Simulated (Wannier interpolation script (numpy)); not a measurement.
# Spin Hall conductivity of RhH by two programs

RhH in the cubic space group Fm3̄m; a = 4.025 Å. The same cell went through two programs with PBE and spin–orbit coupling: the unnamed code with norm-conserving potentials and a cutoff of 960 eV, Quantum ESPRESSO with norm-conserving potentials and 1224 eV (self-consistent meshes 9 × 9 × 9 and 12 × 12 × 12). Both sets of Wannier functions (6 × 6 × 6 k-points) were summed by one script, so the plot compares the states and their Wannier functions, not the sum. The component σ^z_xy gives the flow along x of spin along z when the field points along y; the unit is (ħ/e) S/cm, and numbers given in ħ/2e are twice as large.

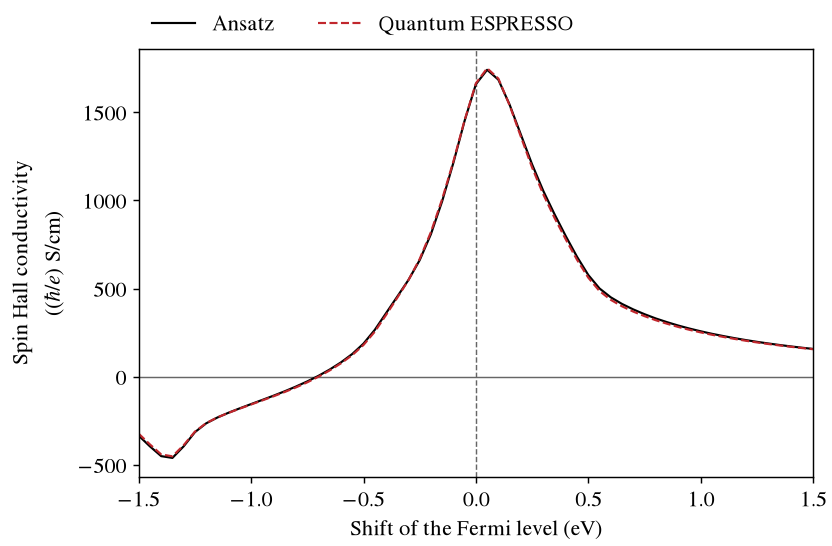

At the Fermi level the spin Hall conductivity σ^z_xy is 1660 with the unnamed code and 1660 (ħ/e) S/cm with Quantum ESPRESSO. Over the range shown the curves lie at most 20 (ħ/e) S/cm apart, at +0.35 eV, or 1 % of the largest value. This is the intrinsic part alone; skew scattering and side jump are left out. The structure is taken as given: this run doesn't tell whether it is the form that the compound takes at room conditions.

Unless a measurement is named, the values are calculated.

Wall times in the study that this comes from, which may hold more runs than are used here (PBE, spin-orbit, HRh, 2 atoms), on shared hosts:

| program | run | k-mesh | cutoff | hardware | wall time |
| --- | --- | --- | --- | --- | --- |
| Wannier interpolation script | sums over meshes up to 138×138×138 | 6×6×6 | 960 eV | 2 threads of Arm Neoverse V2 | 79 s |
| Quantum ESPRESSO's pw.x | SCF | 12×12×12 | 1224.5 eV | 2 MPI ranks of Arm Neoverse V2 | 4.1 min |
| Quantum ESPRESSO's pw.x | states at fixed density | 6×6×6 | 1224.5 eV | 2 MPI ranks of Arm Neoverse V2 | 3.8 min |
| Wannier interpolation script | sums over meshes up to 138×138×138 | 6×6×6 | 1224.5 eV | 2 threads of Arm Neoverse V2 | 82 s |

Each time is that of one step. Some steps read the files of earlier runs, which need not all be listed here.
